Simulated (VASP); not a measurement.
# Shielding tensors and field gradients of CaO

What are the shielding tensors of CaO? The cell has space group P6_3/mmc, a computed entry that need not be the common form of this compound. The start is a computed cell from the Materials Project.

Main program and level: VASP 6.6.1; LDA; plane waves and PAW (Ca_sv, O), in the first sound run; inputs show where later runs differ.

## Step 1: Set-up

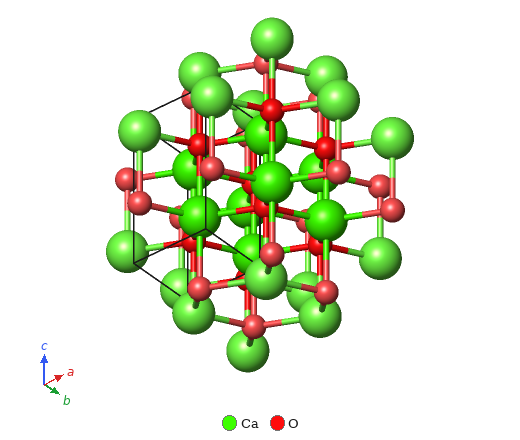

The starting structure, seen from a free direction (calcium green, oxygen red). 2×2×1 cells are drawn. Some periodic images of atoms are drawn too.

Coordinates:

```
Ca O
1.0
     3.99198    0.00000    0.00000
    -1.99599    3.45715    0.00000
     0.00000    0.00000    4.78484
Ca O
2 2
Cartesian
  1.9960 1.1524 1.1962
  0.0000 2.3048 3.5886
  1.9960 1.1524 3.5886
  0.0000 2.3048 1.1962
```

## Step 2: Ground state

Linear response needs an insulator, so the gap is checked first.

INCAR reads:

```
SYSTEM = CaO
PREC = Accurate
ENCUT = 520
EDIFF = 1E-07
NELM = 100
ISMEAR = 0
SIGMA = 0.01
LREAL = .FALSE.
ALGO = Normal
GGA = CA
NBANDS = 22
LORBIT = 11
LWAVE = .FALSE.
LCHARG = .FALSE.
KPAR = 4
```

POSCAR reads:

```
CaO
1.0
    3.9919758245      0.0000000000      0.0000000000
   -1.9959879122      3.4571524753      0.0000000000
    0.0000000000      0.0000000000      4.7848400100
Ca O
2 2
Direct
    0.6666666667      0.3333333333      0.2500000000
    0.3333333333      0.6666666667      0.7500000000
    0.6666666667      0.3333333333      0.7500000000
    0.3333333333      0.6666666667      0.2500000000
```

KPOINTS reads:

```
Automatic mesh
0
Gamma
6 6 4
0 0 0
```

PAW data sets: Ca_sv and O (PBE family, release 64).

On the command line:

```console
$ mpirun -np 4 vasp_std
```

Output:

```text
[banner, memory and clock lines left out]
running    4 mpi-ranks, on    1 nodes
 distrk:  each k-point on    1 cores,    4 groups
 distr:  one band on    1 cores,    1 groups

 POSCAR found type information on POSCAR CaO
 POSCAR found :  2 types and       4 ions
|                                                                             |
|               ----> ADVICE to this user running VASP <----                  |
|                                                                             |
|     You enforced a specific xc type in the INCAR file but a different       |
|     [... a line on the potential file left out ...]
|     I HOPE YOU KNOW WHAT YOU ARE DOING!                                     |
|                                                                             |

 LDA part: xc-table for (Slater(with rela. corr.)+CA(PZ))
 , standard interpolation
 POSCAR, INCAR and KPOINTS ok, starting setup
 FFT: planning ... GRIDC
 FFT: planning ... GRID_SOFT
 FFT: planning ... GRID
 WAVECAR not read
 entering main loop
       N       E                     dE             d eps       ncg     rms          rms(c)
DAV:   1     0.315485418727E+03    0.31549E+03   -0.16721E+04   924   0.145E+03
DAV:   2    -0.379831915610E+01   -0.31928E+03   -0.30254E+03  1032   0.407E+02
DAV:   3    -0.315908811045E+02   -0.27793E+02   -0.27627E+02  1498   0.113E+02
DAV:   4    -0.325279249834E+02   -0.93704E+00   -0.93554E+00  1388   0.187E+01
DAV:   5    -0.325503156762E+02   -0.22391E-01   -0.22389E-01  1302   0.219E+00    0.124E+01
DAV:   6    -0.284075217466E+02    0.41428E+01   -0.22370E+01  1242   0.314E+01    0.564E+00
DAV:   7    -0.282420353498E+02    0.16549E+00   -0.26497E+00  1262   0.108E+01    0.272E+00
DAV:   8    -0.281237431450E+02    0.11829E+00   -0.35600E-01  1122   0.454E+00    0.770E-01
DAV:   9    -0.281127366746E+02    0.11006E-01   -0.75650E-02  1400   0.170E+00    0.217E-01
DAV:  10    -0.281138047112E+02   -0.10680E-02   -0.87514E-03  1198   0.617E-01    0.113E-01
DAV:  11    -0.281135946849E+02    0.21003E-03   -0.36314E-03  1170   0.338E-01    0.708E-02
DAV:  12    -0.281135166501E+02    0.78035E-04   -0.56419E-04  1146   0.167E-01    0.698E-03
DAV:  13    -0.281135191797E+02   -0.25296E-05   -0.30273E-05  1358   0.365E-02    0.280E-03
DAV:  14    -0.281135191590E+02    0.20688E-07   -0.10808E-06  1366   0.631E-03    0.103E-03
DAV:  15    -0.281135191434E+02    0.15636E-07   -0.78628E-08   812   0.228E-03
   1 F= -.28113519E+02 E0= -.28113519E+02  d E =-.309334E-34
```

Wall time 6.6 s (4 MPI ranks of AMD EPYC 9R45, shared host); peak memory 0.59 GiB; 24 s of CPU time.

Lines that name or quote the potential files are left out of all logs, and their timing lines are given in words.

From OUTCAR (step 2):

```text
ion  position               nearest neighbor table
   1  0.667  0.333  0.250-   4 2.30   4 2.30   4 2.30   3 2.39   3 2.39
   2  0.333  0.667  0.750-   3 2.30   3 2.30   3 2.30   4 2.39   4 2.39
   3  0.667  0.333  0.750-   2 2.30   2 2.30   2 2.30   1 2.39   1 2.39
   4  0.333  0.667  0.250-   1 2.30   1 2.30   1 2.30   2 2.39   2 2.39

  LATTYP: Found a hexagonal cell.
 ALAT       =     3.9919758245
 C/A-ratio  =     1.1986144757

 Subroutine GETGRP returns: Found 24 space group operations
 (whereof 12 operations were pure point group operations)

The static configuration has the point symmetry D_3d.
 The point group associated with its full space group is D_6h.

 Found     21 irreducible k-points:

   k-points           NKPTS =     21   k-points in BZ     NKDIM =     21   number of bands    NBANDS=     22

   dimension x,y,z NGX =    30 NGY =   30 NGZ =   36
   dimension x,y,z NGXF=    60 NGYF=   60 NGZF=   72

   ENCUT  =  520.0 eV  38.22 Ry    6.18 a.u.   7.42  7.42  8.90*2*pi/ulx,y,z

   NELECT =      32.0000    total number of electrons

 k-points in reciprocal lattice and weights: Automatic mesh
   0.00000000  0.00000000  0.00000000       0.007
   0.16666667  0.00000000  0.00000000       0.042
   0.33333333 -0.00000000  0.00000000       0.042
   0.50000000  0.00000000  0.00000000       0.021
   0.16666667  0.16666667  0.00000000       0.042
   0.33333333  0.16666667  0.00000000       0.083
   0.33333333  0.33333333  0.00000000       0.014
   0.00000000  0.00000000  0.25000000       0.014
   0.16666667  0.00000000  0.25000000       0.083
[...]
0.33333333  0.16666667  0.50000000       0.083
   0.33333333  0.33333333  0.50000000       0.014

 average (electrostatic) potential at core
       1 -44.8141       2 -44.8141       3 -71.2472       4 -71.2472

 E-fermi :   1.0151

 k-point     1 :       0.0000    0.0000    0.0000
  band No.  band energies     occupation
    ...
     12      -0.2837      2.00000
     13      -0.2428      2.00000
     14      -0.2428      2.00000
     15      -0.1730      2.00000
     16       0.9318      2.00000
     17       3.9373      0.00000
     18       6.9299      0.00000
     19       6.9299      0.00000
     20       8.5476      0.00000
     21       8.5874      0.00000
    ...

 k-point     2 :       0.1667    0.0000    0.0000
  band No.  band energies     occupation
    ...
     12      -0.2637      2.00000
     13      -0.2287      2.00000
     14      -0.1458      2.00000
     15      -0.0301      2.00000
     16       0.8097      2.00000
     17       4.7091      0.00000
     18       6.6366      0.00000
     19       6.8160      0.00000
     20       8.5940      0.00000
     21       8.7666      0.00000
    ...

 k-point     3 :       0.3333   -0.0000    0.0000
  band No.  band energies     occupation
    ...
     12      -0.2166      2.00000
     13      -0.0462      2.00000
     14      -0.0370      2.00000
     15       0.3468      2.00000
     16       0.5305      2.00000
     17       5.6568      0.00000
     18       6.1992      0.00000
     19       6.3108      0.00000
     20       8.0457      0.00000
     21       8.7799      0.00000
    ...

  Total       -2.0191461     -2.0191461     -2.3207375     -0.0000000     -0.0000000      0.0000000
  in kB      -48.9896638    -48.9896638    -56.3070463     -0.0000000     -0.0000000      0.0000000
  external PRESSURE =     -51.4287913 kB  Pullay stress =       0.0000000 kB

  energy-cutoff  :      520.00
  volume of cell :       66.03
      direct lattice vectors                 reciprocal lattice vectors
     3.991975824  0.000000000  0.000000000     0.250502519  0.144627697  0.000000000
    -1.995987912  3.457152475  0.000000000     0.000000000  0.289255394  0.000000000
     0.000000000  0.000000000  4.784840010     0.000000000  0.000000000  0.208993404

 POSITION                                       TOTAL-FORCE (eV/Angst)
 -----------------------------------------------------------------------------------
      1.99599      1.15238      1.19621        -0.000000      0.000000      0.000000
     -0.00000      2.30477      3.58863        -0.000000     -0.000000      0.000000
      1.99599      1.15238      3.58863        -0.000000      0.000000      0.000000
     -0.00000      2.30477      1.19621         0.000000     -0.000000      0.000000
 -----------------------------------------------------------------------------------
    total drift:                               -0.000000      0.000000     -0.000000

  FREE ENERGIE OF THE ION-ELECTRON SYSTEM (eV)
  ---------------------------------------------------
  free  energy   TOTEN  =       -28.1135191434 eV

  energy  without entropy=      -28.1135191434  energy(sigma->0) =      -28.11351914

 total charge
# of ion       s       p       d       tot
------------------------------------------
    1        2.042   5.869   0.322   8.233
    2        2.042   5.869   0.322   8.233
    3        1.540   3.421   0.000   4.961
    4        1.540   3.421   0.000   4.961
--------------------------------------------------
tot          7.164  18.580   0.644  26.388

[... 3 further parts left out ...]
```

The gap is read on the k-mesh alone, so it is an upper bound where the band edges lie off the mesh. The PAW data sets were made with PBE, though LDA sets exist; this is a small mismatch.

A gap read on the k-mesh alone can miss the band edges.

This step gave:

```
free energy (TOTEN)            : -28.11 eV
Fermi energy                   : 1.015 eV
pressure                       : -5.143 GPa
gap on the k-mesh              : 3.006 eV
least direct gap on the k-mesh : 3.006 eV
```

The cell has a gap of 3.01 eV on this mesh and a pressure of -5.1 GPa, which holds the misfit of the given cell and coordinates with this functional, and any error of cutoff, mesh and data sets.

(Continued in part 2 of 3.)

[Lines on the potential files, build, host, timing and source positions are cut from VASP's logs without a mark.]

[Logs are printed without paths, hosts, clocks, repeated set-up lines and the standing remarks that a program may print on its own settings, such as how far it seeks lower states.]

[Hosts, paths, dates, database ids (printed as entryN), source tags and the programs' standing remarks are cut or masked in the printed files.]
